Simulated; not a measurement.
# Migration path: V_O in ZnWO₄

An O vacancy in ZnWO₄ (P2/c), in a supercell of 96 atoms with charge +2. A path for an O atom between two relaxed sites was found by the nudged elastic band method with three images, the highest of which climbs to the saddle (PBEsol). Points are images; the line only guides the eye.

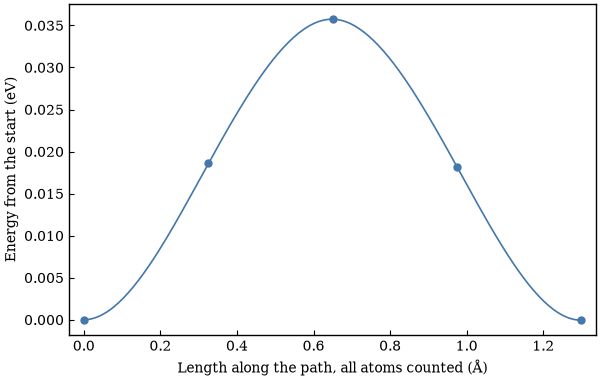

The barrier is 0.04 eV, the same both ways to within 0.01 eV. At the highest image the moving O atom is 1.86 Å from its nearest neighbour, a W atom, against 1.88 Å at the start. With an assumed attempt frequency of 10¹³ per second, that means about 5.0 × 10¹² hops per second at 600 K. No image-charge correction is applied; it largely cancels along a path at fixed charge.

Unless a measurement is named, the values are calculated.

Cost of the run (nudged elastic band, PBEsol, Zn16W16O63, 95 atoms, charge +2, k-mesh 1×1×1, cutoff 420 eV): 14 s of wall time on 1 × NVIDIA GB200 (shared by up to 2 runs) with 32 threads of Arm Neoverse V2, shared host.
